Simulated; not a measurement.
## Phonon calculation, with input and output: CsLuS₂

System: CsLuS₂ (4 atoms in the cell).
Method: DFT, PBEsol, all-electron LAPW, scalar-relativistic; harmonic phonons by finite displacements, no spin polarisation.

The structure derives from a Materials Project entry. It belongs to a series of runs on one base structure; here: volume scaled by 1.030. Figures and captions count atoms from 1; the log counts them from 0 in places.

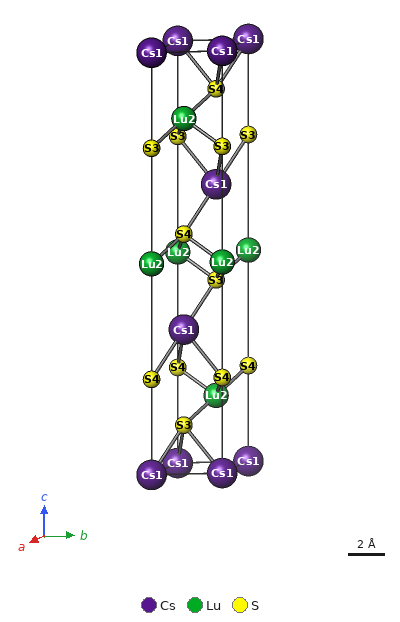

Fig. 1: The input geometry (ball-and-stick view of the cell 3 times as large as that of the calculation, set on its symmetry axes, seen slightly off an axis; atoms are numbered from 1 in the order of the input). An atom can appear more than once, as a periodic image.

**Input file**
```yaml
crystal:
  lattice:
    - [1.99511818117, 1.15188201896, 7.98576390431]
    - [-1.99511818117, 1.15188201896, 7.98576390431]
    - [0.0, -2.30376403792, 7.98576390431]
  atoms:
    - { symbol: Cs, position: [0.0, 0.0, 0.0] }
    - { symbol: Lu, position: [0.5, 0.5, 0.5] }
    - { symbol: S, position: [0.773682658612, 0.773682658612, 0.773682658612] }
    - { symbol: S, position: [0.226317341388, 0.226317341388, 0.226317341388] }
kpoints:
  mp_grid: { grid: [6, 6, 6] }
scf:
  occupations: { method: fixed }
hamiltonian:
  xc: pbesol
  pseudopotentials: { kind: all_electron, lapw: { basis_error: 0.001 } }
phonons:
  supercell: [1, 1, 1]
```

Machine: 1 thread of Intel Xeon @ 2.90GHz (Ice Lake), 32 GiB of memory available, shared host.

Command:
```bash
dft run input.yaml --threads 1 --pin off --max-ram 3072MiB --backend cpu --events-out ev --progress --plain --runs-dir out
```

**The program's output**
```
LAPW: plane waves up to 7.910 Å⁻¹, error target 1.0e-3 eV per atom; small_component_spin mean_spin; S in spheres of 1.114 Å, 14 of its electrons in bands, Dirac shells []; Cs in spheres of 1.516 Å, 27 of its electrons in bands, Dirac shells []; Lu in spheres of 1.516 Å, 35 of its electrons in bands, Dirac shells [] (how accurate: hamiltonian.pseudopotentials.lapw.basis_error, Limitations)
Engine: dft, x86_64-unknown-linux-gnu
Pseudopotentials: kind: all_electron
Pseudopotential: Cs, LAPW, valence charge 27, lapw/all_electron/scalar/gaussian/Cs, Koelling and Harmon's equation, gaussian nucleus
Pseudopotential: Lu, LAPW, valence charge 35, lapw/all_electron/scalar/gaussian/Lu, Koelling and Harmon's equation, gaussian nucleus
Pseudopotential: S, LAPW, valence charge 14, lapw/all_electron/scalar/gaussian/S, Koelling and Harmon's equation, gaussian nucleus
Functional definition: PBEsol
  exchange = pbesol_x
  correlation = pbesol_c
davidson cushion auto → on  (no smearing: the cushion is to keep the highest requested band from converging to the state above it; pin scf.eigensolver.cushion to override)
Crystal: 4 atoms, lattice volume = 110.114 Å³
Basis set: ecut = 238.41106037183843 eV, 903 PW (Γ), FFT grids on a1−a3, a2−a3, a3, exchange–correlation at level 2
Bands: 54, of which v1, the nominal top of the filled ones, is band 45 counted from 1 (44 counted from 0)
Symmetry: 12 space group operations
k-points: 32 of 216
Non-local potential: Cs, projectors of the file, none
Non-local potential: Lu, projectors of the file, none
Non-local potential: S, projectors of the file, none
Initial density: superposition of atomic densities (chi_scale 0.1, normalization cell, long waves kept (reshape's long-wave potential 0.31 eV rms))
Initial wavefunctions: plane waves of lowest kinetic energy (no species holds an atomic orbital)
Functional: x = pbesol(κ = 0.804, μ = 0.12345679012345678), c = pbesol(β = 0.046)
iter 1 solved again at ethr=3.49e-3 eV; its pass at ethr=1.00e-1 eV (dr2=3.14e0 eV) is discarded
SCF iter   1: F=—  HF=-629622.293148 eV  |F-HF|=—  |Δ(HF+E_count)|=         —  Δρ=3.57e-2  dr2=3.14e0  ethr=3.49e-3  ⟨swp⟩=2.0  Hψ=11189  notcnv=0
preconditioner: auto → Resta (q_TF=auto, 2.638 Å⁻¹)  ε∞=4.1  [insulator: Δε(μ)=3.030 eV  Ē_g=13.258 eV  n_scr=36 (ndim 8)  ℏωp=23.5 eV  f_vac=0.061  ε∞_Penn≈4.1]
SCF iter   2: F=—  HF=-629621.316928 eV  |F-HF|=—  |Δ(HF+E_count)|=   9.76e-1  Δρ=1.52e-2  dr2=6.16e-1  ethr=3.49e-3  ⟨swp⟩=3.0  Hψ=5567  notcnv=0
SCF iter   3: F=—  HF=-629621.244804 eV  |F-HF|=—  |Δ(HF+E_count)|=   7.21e-2  Δρ=8.67e-3  dr2=1.90e-1  ethr=6.84e-4  ⟨swp⟩=2.9  Hψ=5437  notcnv=0
SCF iter   4: F=—  HF=-629621.159236 eV  |F-HF|=—  |Δ(HF+E_count)|=   8.56e-2  Δρ=4.80e-3  dr2=5.64e-2  ethr=2.11e-4  ⟨swp⟩=2.9  Hψ=5458  notcnv=0
iter 5 solved again at ethr=5.76e-6 eV; its pass at ethr=6.26e-5 eV (dr2=5.19e-3 eV) is discarded
SCF iter   5: F=—  HF=-629621.147161 eV  |F-HF|=—  |Δ(HF+E_count)|=         —  Δρ=1.67e-3  dr2=5.18e-3  ethr=5.76e-6  ⟨swp⟩=2.0  Hψ=9479  notcnv=0
the basis was enlarged: its passes take 358.0 KiB over the memory plan, 1 of 1 planned eigensolver slots
SCF iter   6: F=—  HF=-629621.148251 eV  |F-HF|=—  |Δ(HF+E_count)|=   1.09e-3  Δρ=4.52e-4  dr2=4.17e-4  ethr=5.76e-6  ⟨swp⟩=3.0  Hψ=5777  notcnv=0
SCF iter   7: F=—  HF=-629621.148494 eV  |F-HF|=—  |Δ(HF+E_count)|=   2.43e-4  Δρ=1.26e-4  dr2=2.88e-5  ethr=4.63e-7  ⟨swp⟩=3.4  Hψ=5973  notcnv=0
SCF iter   8: F=—  HF=-629621.148520 eV  |F-HF|=—  |Δ(HF+E_count)|=   2.58e-5  Δρ=3.44e-5  dr2=2.48e-6  ethr=3.20e-8  ⟨swp⟩=3.8  Hψ=6028  notcnv=0
SCF iter   9: F=—  HF=-629621.148522 eV  |F-HF|=—  |Δ(HF+E_count)|=   2.47e-6  Δρ=1.24e-5  dr2=2.77e-7  ethr=2.75e-9  ⟨swp⟩=4.0  Hψ=6069  notcnv=0
SCF iter  10: F=—  HF=-629621.148522 eV  |F-HF|=—  |Δ(HF+E_count)|=   3.46e-7  Δρ=3.04e-6  dr2=1.95e-8  ethr=3.08e-10  ⟨swp⟩=4.0  Hψ=6135  notcnv=0
SCF iter  11: F=—  HF=-629621.148522 eV  |F-HF|=—  |Δ(HF+E_count)|=   9.31e-9  Δρ=9.50e-7  dr2=1.84e-9  ethr=2.17e-11  ⟨swp⟩=3.6  Hψ=6049  notcnv=0
SCF iter  12: F=-629621.148522 eV  HF=-629621.148522 eV  |F-HF|=1.16e-10  |Δ(HF+E_count)|=   1.16e-9  Δρ=3.61e-7  dr2=2.39e-10  ethr=8.14e-12 (applied; sched 2.04e-12)  ⟨swp⟩=3.0  Hψ=5643  notcnv=0
SCF 1 converged in 12 iterations: F = -629621.148522 eV  dr2 = 2.39e-10
Symmetry: 2 space group operations
k-points: 68 of 216 (time reversal used)
Initial density: handed on by an earlier stage of this run
Initial wavefunctions: plane waves of lowest kinetic energy (no species holds an atomic orbital; no wavefunctions were taken with the density)
iter 1 solved again at ethr=2.00e-8 eV; its pass at ethr=1.00e-1 eV (dr2=1.80e-5 eV) is discarded
SCF iter   1: F=—  HF=-629621.148445 eV  |F-HF|=—  |Δ(HF+E_count)|=         —  Δρ=7.39e-5  dr2=8.88e-6  ethr=2.00e-8  ⟨swp⟩=6.1  Hψ=32912  notcnv=0
preconditioner: auto → Resta (q_TF=auto, 2.638 Å⁻¹)  ε∞=5.1  [insulator: Δε(μ)=1.920 eV  Ē_g=10.720 eV  n_scr=36 (ndim 8)  ℏωp=21.8 eV  f_vac=0.132  ε∞_Penn≈5.1]
SCF iter   2: F=—  HF=-629621.148443 eV  |F-HF|=—  |Δ(HF+E_count)|=   2.43e-6  Δρ=3.75e-5  dr2=2.44e-6  ethr=9.86e-9  ⟨swp⟩=2.9  Hψ=11653  notcnv=0
SCF iter   3: F=—  HF=-629621.148442 eV  |F-HF|=—  |Δ(HF+E_count)|=   3.81e-7  Δρ=1.32e-5  dr2=3.38e-7  ethr=2.71e-9  ⟨swp⟩=3.0  Hψ=12034  notcnv=0
iter 4 solved again at ethr=3.66e-11 eV; its pass at ethr=3.76e-10 eV (dr2=3.29e-8 eV) is discarded
SCF iter   4: F=—  HF=-629621.148443 eV  |F-HF|=—  |Δ(HF+E_count)|=   3.47e-8  Δρ=3.78e-6  dr2=3.28e-8  ethr=3.66e-11  ⟨swp⟩=2.0  Hψ=20181  notcnv=0
SCF iter   5: F=—  HF=-629621.148443 eV  |F-HF|=—  |Δ(HF+E_count)|=   1.40e-8  Δρ=1.28e-6  dr2=3.41e-9  ethr=3.64e-11  ⟨swp⟩=3.0  Hψ=12638  notcnv=0
SCF iter   6: F=—  HF=-629621.148443 eV  |F-HF|=—  |Δ(HF+E_count)|=   5.82e-9  Δρ=9.28e-7  dr2=1.66e-9  ethr=8.14e-12 (applied; sched 3.79e-12)  ⟨swp⟩=3.0  Hψ=12091  notcnv=0
SCF iter   7: F=-629621.148443 eV  HF=-629621.148443 eV  |F-HF|=5.82e-10  |Δ(HF+E_count)|=  2.33e-10  Δρ=4.74e-7  dr2=4.96e-10  ethr=8.05e-12 (applied; sched 1.85e-12)  ⟨swp⟩=3.0  Hψ=11878  notcnv=0
SCF 2 converged in 7 iterations: F = -629621.148443 eV  dr2 = 4.96e-10
iter 1 solved again at ethr=1.72e-7 eV; its pass at ethr=1.00e-1 eV (dr2=1.55e-4 eV) is discarded
SCF iter   1: F=—  HF=-629621.148238 eV  |F-HF|=—  |Δ(HF+E_count)|=         —  Δρ=2.98e-4  dr2=1.45e-4  ethr=1.72e-7  ⟨swp⟩=5.0  Hψ=30421  notcnv=0
SCF iter   2: F=—  HF=-629621.148211 eV  |F-HF|=—  |Δ(HF+E_count)|=   2.74e-5  Δρ=1.63e-4  dr2=4.61e-5  ethr=1.61e-7  ⟨swp⟩=2.2  Hψ=11575  notcnv=0
iter 3 solved again at ethr=2.75e-9 eV; its pass at ethr=5.12e-8 eV (dr2=2.47e-6 eV) is discarded
SCF iter   3: F=—  HF=-629621.148204 eV  |F-HF|=—  |Δ(HF+E_count)|=   7.02e-6  Δρ=3.87e-5  dr2=2.47e-6  ethr=2.75e-9  ⟨swp⟩=2.0  Hψ=20354  notcnv=0  defer=1
SCF iter   4: F=—  HF=-629621.148204 eV  |F-HF|=—  |Δ(HF+E_count)|=   1.32e-7  Δρ=1.14e-5  dr2=5.31e-7  ethr=2.75e-9  ⟨swp⟩=3.0  Hψ=11765  notcnv=0
SCF iter   5: F=—  HF=-629621.148204 eV  |F-HF|=—  |Δ(HF+E_count)|=   1.87e-7  Δρ=5.43e-6  dr2=5.59e-8  ethr=5.90e-10  ⟨swp⟩=3.0  Hψ=12014  notcnv=0
SCF iter   6: F=—  HF=-629621.148204 eV  |F-HF|=—  |Δ(HF+E_count)|=   5.39e-8  Δρ=2.64e-6  dr2=1.47e-8  ethr=6.21e-11  ⟨swp⟩=3.0  Hψ=12558  notcnv=0
SCF iter   7: F=—  HF=-629621.148204 eV  |F-HF|=—  |Δ(HF+E_count)|=   4.25e-8  Δρ=1.39e-6  dr2=3.82e-9  ethr=1.63e-11  ⟨swp⟩=3.0  Hψ=12622  notcnv=0
SCF iter   8: F=-629621.148204 eV  HF=-629621.148204 eV  |F-HF|=4.66e-10  |Δ(HF+E_count)|=   2.21e-9  Δρ=4.75e-7  dr2=3.83e-10  ethr=8.41e-12 (applied; sched 4.25e-12)  ⟨swp⟩=3.0  Hψ=12349  notcnv=0
SCF 3 converged in 8 iterations: F = -629621.148204 eV  dr2 = 3.83e-10
iter 1 solved again at ethr=5.79e-7 eV; its pass at ethr=1.00e-1 eV (dr2=5.21e-4 eV) is discarded
SCF iter   1: F=—  HF=-629621.148443 eV  |F-HF|=—  |Δ(HF+E_count)|=         —  Δρ=3.89e-4  dr2=5.03e-4  ethr=5.79e-7  ⟨swp⟩=4.5  Hψ=29175  notcnv=0
preconditioner: auto → Resta (q_TF=auto, 2.638 Å⁻¹)  ε∞=5.1  [insulator: Δε(μ)=1.913 eV  Ē_g=10.718 eV  n_scr=36 (ndim 8)  ℏωp=21.8 eV  f_vac=0.132  ε∞_Penn≈5.1]
SCF iter   2: F=—  HF=-629621.148322 eV  |F-HF|=—  |Δ(HF+E_count)|=   1.21e-4  Δρ=1.97e-4  dr2=1.20e-4  ethr=5.59e-7  ⟨swp⟩=2.9  Hψ=11674  notcnv=0
iter 3 solved again at ethr=7.23e-9 eV; its pass at ethr=1.34e-7 eV (dr2=6.51e-6 eV) is discarded
SCF iter   3: F=—  HF=-629621.148289 eV  |F-HF|=—  |Δ(HF+E_count)|=   3.28e-5  Δρ=5.52e-5  dr2=6.51e-6  ethr=7.23e-9  ⟨swp⟩=2.0  Hψ=20507  notcnv=0
SCF iter   4: F=—  HF=-629621.148289 eV  |F-HF|=—  |Δ(HF+E_count)|=   6.16e-7  Δρ=1.33e-5  dr2=2.84e-7  ethr=7.23e-9  ⟨swp⟩=3.0  Hψ=12283  notcnv=0
SCF iter   5: F=—  HF=-629621.148289 eV  |F-HF|=—  |Δ(HF+E_count)|=   1.31e-7  Δρ=6.49e-6  dr2=6.33e-8  ethr=3.16e-10  ⟨swp⟩=3.0  Hψ=11872  notcnv=0
SCF iter   6: F=—  HF=-629621.148289 eV  |F-HF|=—  |Δ(HF+E_count)|=   6.30e-8  Δρ=2.90e-6  dr2=1.47e-8  ethr=7.04e-11  ⟨swp⟩=3.0  Hψ=12194  notcnv=0
SCF iter   7: F=—  HF=-629621.148289 eV  |F-HF|=—  |Δ(HF+E_count)|=   5.30e-8  Δρ=1.66e-6  dr2=5.14e-9  ethr=1.64e-11  ⟨swp⟩=3.0  Hψ=12503  notcnv=0
SCF iter   8: F=-629621.148289 eV  HF=-629621.148289 eV  |F-HF|=1.75e-9  |Δ(HF+E_count)|=   1.28e-9  Δρ=6.07e-7  dr2=6.84e-10  ethr=8.50e-12 (applied; sched 5.71e-12)  ⟨swp⟩=3.0  Hψ=12447  notcnv=0
SCF 4 converged in 8 iterations: F = -629621.148289 eV  dr2 = 6.84e-10
iter 1 solved again at ethr=5.59e-7 eV; its pass at ethr=1.00e-1 eV (dr2=5.03e-4 eV) is discarded
SCF iter   1: F=—  HF=-629621.148443 eV  |F-HF|=—  |Δ(HF+E_count)|=         —  Δρ=3.89e-4  dr2=5.02e-4  ethr=5.59e-7  ⟨swp⟩=4.4  Hψ=29247  notcnv=0
preconditioner: auto → Resta (q_TF=auto, 2.638 Å⁻¹)  ε∞=5.1  [insulator: Δε(μ)=1.920 eV  Ē_g=10.721 eV  n_scr=36 (ndim 8)  ℏωp=21.8 eV  f_vac=0.132  ε∞_Penn≈5.1]
SCF iter   2: F=—  HF=-629621.148322 eV  |F-HF|=—  |Δ(HF+E_count)|=   1.21e-4  Δρ=1.97e-4  dr2=1.20e-4  ethr=5.58e-7  ⟨swp⟩=2.9  Hψ=11658  notcnv=0
iter 3 solved again at ethr=7.27e-9 eV; its pass at ethr=1.34e-7 eV (dr2=6.55e-6 eV) is discarded
SCF iter   3: F=—  HF=-629621.148290 eV  |F-HF|=—  |Δ(HF+E_count)|=   3.28e-5  Δρ=5.52e-5  dr2=6.55e-6  ethr=7.27e-9  ⟨swp⟩=2.0  Hψ=20511  notcnv=0
SCF iter   4: F=—  HF=-629621.148290 eV  |F-HF|=—  |Δ(HF+E_count)|=   3.69e-8  Δρ=1.49e-5  dr2=4.02e-7  ethr=7.27e-9  ⟨swp⟩=3.0  Hψ=12345  notcnv=0
SCF iter   5: F=—  HF=-629621.148289 eV  |F-HF|=—  |Δ(HF+E_count)|=   7.13e-7  Δρ=8.75e-6  dr2=1.11e-7  ethr=4.47e-10  ⟨swp⟩=3.0  Hψ=12613  notcnv=0
SCF iter   6: F=—  HF=-629621.148289 eV  |F-HF|=—  |Δ(HF+E_count)|=   1.28e-7  Δρ=5.39e-6  dr2=4.30e-8  ethr=1.24e-10  ⟨swp⟩=3.0  Hψ=11804  notcnv=0
SCF iter   7: F=—  HF=-629621.148289 eV  |F-HF|=—  |Δ(HF+E_count)|=   2.19e-8  Δρ=1.91e-6  dr2=6.69e-9  ethr=4.77e-11  ⟨swp⟩=3.0  Hψ=12314  notcnv=0
SCF iter   8: F=-629621.148289 eV  HF=-629621.148289 eV  |F-HF|=5.82e-10  |Δ(HF+E_count)|=   4.31e-9  Δρ=5.82e-7  dr2=6.47e-10  ethr=8.50e-12 (applied; sched 7.43e-12)  ⟨swp⟩=3.0  Hψ=12597  notcnv=0
SCF 5 converged in 8 iterations: F = -629621.148289 eV  dr2 = 6.47e-10
SCF converged after 12 iterations
Free energy (F): -629621.148522 eV
Harris-Foulkes:  -629621.148522 eV  (|F-HF|=1.16e-10)
Internal energy: -629621.148522 eV  (E = F + TS)
E sigma→0 (E₀):  -629621.148522 eV
Fermi energy:    9.330816 eV
--- Per-component energies (eV) ---
  E_band       = -6119.374702
  E_kinetic    = 686264.769886
  E_xc         = -14605.797688
  E_electrostatic = -1301280.120720  (all electrons and nuclei)
  E_smearing   = -0.000000  (= −TS)
  E_closure    = 0.000000  (closes the sum)
  E_atoms      = -629599.223896  (free atoms, spherical and without spin; not in F)
  Σ components = -629621.148522   (vs F -629621.148522, Δ=0.00e0)
  Basis errors (estimates in eV, not in F): energy 3.9e-4 per atom: plane waves 3.6e-4 (2.1e-4 summed), levels above the bands 0.0e0, relativity 3.6e-8, radial functions 2.9e-5, core shells 9.4e-7; eigenvalues (radial functions only) 1.2e-5; not estimated: angular momenta, meshes, grids; target (lapw.basis_error) 1.0e-3; muffin-tin radii S 1.114 Å, Cs 1.516 Å, Lu 1.516 Å
--- Forces (eV/Å), atoms counted from 1 ---
  atom   1  Cs     0.00000000    -0.00000000    -0.00000000
  atom   2  Lu     0.00000000     0.00000000    -0.00000000
  atom   3  S      0.00000000    -0.00000000     0.00017130
  atom   4  S      0.00000000     0.00000000    -0.00017130
  max |Σ_I F_I| component: 2.71e-20 eV/Å
--- Band table (eV; the first three rows and the last of 32) ---
  k-point 0: bands = ["-204.8012", "-193.9889", "-193.9889", "-176.1578", "-176.1512", "-176.1512", "-176.1368", "-176.1368", "-145.4411", "-145.4411", "-145.4019", "-139.0387", "-139.0387", "-139.0387", "-139.0387", "-139.0362", "-139.0362", "-59.1165", "-59.1165", "-59.0803", "-59.0803", "-59.0721", "-45.6091", "-16.3540", "-16.2427", "-16.2427", "-11.9422", "-2.3577", "-1.6789", "1.6298", "1.9375", "1.9375", "5.5935", "5.5935", "5.6248", "5.6321", "5.6495", "5.6495", "5.6828", "6.1789", "7.5803", "7.5803", "9.2161", "9.3308", "9.3308", "12.0367", "12.8632", "12.9748", "12.9748", "14.5915", "14.5915", "14.6684", "15.1052", "15.9794"]
  k-point 1: bands = ["-204.8012", "-193.9889", "-193.9889", "-176.1578", "-176.1512", "-176.1512", "-176.1368", "-176.1368", "-145.4411", "-145.4411", "-145.4019", "-139.0387", "-139.0387", "-139.0387", "-139.0387", "-139.0362", "-139.0362", "-59.1165", "-59.1165", "-59.0803", "-59.0803", "-59.0720", "-45.6085", "-16.3478", "-16.2731", "-16.2493", "-11.8910", "-2.1832", "-1.6397", "1.4953", "1.6006", "1.8402", "5.5884", "5.6018", "5.6250", "5.6342", "5.6356", "5.6486", "5.6695", "6.4973", "7.3736", "7.6814", "8.2712", "9.0024", "9.0946", "12.4968", "12.8506", "13.5412", "13.7712", "14.0859", "14.8822", "14.9871", "15.7818", "16.0521"]
  k-point 2: bands = ["-204.8012", "-193.9889", "-193.9889", "-176.1578", "-176.1512", "-176.1512", "-176.1368", "-176.1368", "-145.4411", "-145.4411", "-145.4019", "-139.0387", "-139.0387", "-139.0387", "-139.0387", "-139.0362", "-139.0362", "-59.1165", "-59.1164", "-59.0804", "-59.0803", "-59.0720", "-45.6071", "-16.3384", "-16.3301", "-16.2624", "-11.7853", "-1.8291", "-1.5642", "0.8060", "1.5466", "1.6563", "5.5975", "5.6080", "5.6141", "5.6354", "5.6462", "5.6511", "5.6544", "6.4275", "6.9850", "7.6844", "7.8454", "8.5322", "8.6746", "12.0658", "12.7783", "13.9364", "14.4221", "15.0620", "15.1959", "15.7665", "15.9467", "16.5619"]
  k-point 31: bands = ["-204.8012", "-193.9889", "-193.9889", "-176.1578", "-176.1512", "-176.1512", "-176.1368", "-176.1368", "-145.4411", "-145.4411", "-145.4019", "-139.0387", "-139.0387", "-139.0387", "-139.0387", "-139.0362", "-139.0362", "-59.1165", "-59.1165", "-59.0803", "-59.0803", "-59.0721", "-45.6091", "-16.3540", "-16.2427", "-16.2427", "-11.9417", "-2.5117", "-1.4226", "1.4261", "1.9371", "1.9371", "5.5928", "5.5928", "5.5962", "5.6317", "5.6494", "5.6494", "5.6828", "6.7333", "7.6151", "7.6151", "8.4155", "9.2468", "9.2468", "12.4383", "12.9769", "13.0544", "13.0544", "14.5452", "15.0926", "15.0926", "15.5379", "15.6966"]
--- Phonons: 4 displaced members + reference (amplitude 0.01 Å, Σ member SCF iterations 31) ---
  symmetry images taken by strict's conditions (phonons.symmetry_images: auto; settled by no image being taken that strict refuses)
  ASR residual: 1.292e-3 → 0.000e0 eV/Å²; symmetrization residual: 1.008e-3 eV/Å²
  largest component of a force at the reference: 1.7e-4 eV/Å
  ASR residual per site (eV/Å²): 5.59e-4 9.82e-4 1.29e-3 1.29e-3
  Γ frequencies (cm⁻¹): 0.00 0.00 0.00 53.02 53.02 94.09 162.90 162.90 207.83 207.83 224.35 270.44
  density of states and harmonic sums: on the 18×18×18 q-mesh, interpolated from the force constants of a 1×1×1 supercell (no non-analytic term)
  largest difference from the sums on the solved wave vectors: F 6.39e-1 eV, S 8.97e-4 and C_V 2.58e-4 eV/K
  zero-point energy: 0.099544 eV/cell   skipped modes (ω ≤ 0): 3   left out of the sums: 4.29e-5 of the cell's modes: C_V's classical limit lies that fraction below 3 k_B per atom; for a crystal, a wire or a layer, F and S can be off by more, and a phonons.interpolated_qmesh denser along its periods is the remedy for the sampling
```

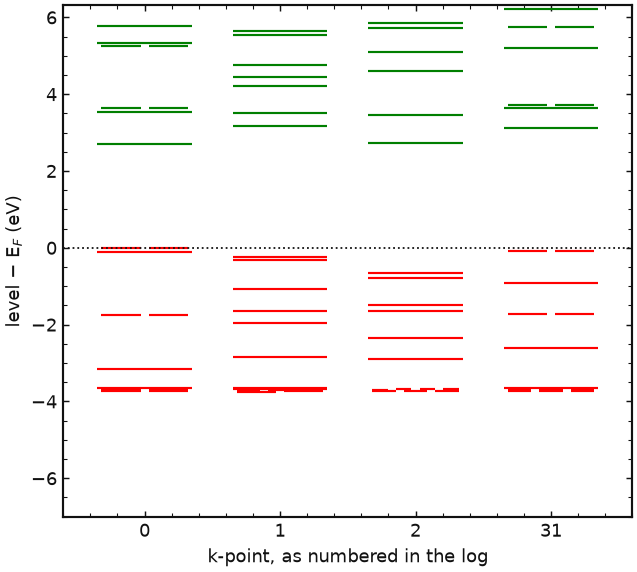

Fig. 2: Kohn–Sham levels near the Fermi level (dotted) at the few k-points that the log prints; levels within 0.02 eV of each other stand side by side. Among these points the highest filled and lowest empty levels are 2.71 eV apart; the gap on the full mesh, 1.92 eV, has an edge at a point that isn't printed.

**Results in brief**

```json
{"quantity": "outcome", "value": "converged"}
{"quantity": "space group (tolerance 0.01 Å)", "value": "R-3m (166)"}
{"quantity": "electrons in bands (core shells apart)", "value": "90"}
{"quantity": "free energy", "value": "−629621.1485 eV"}
{"quantity": "Fermi energy", "value": "9.331 eV"}
{"quantity": "gap on the k-point mesh", "value": "1.92 eV"}
{"quantity": "largest force (length of the vector)", "value": "under 0.001 eV/Å"}
{"quantity": "wall time", "value": "7 min"}
{"quantity": "peak memory", "value": "0.75 GiB"}
```
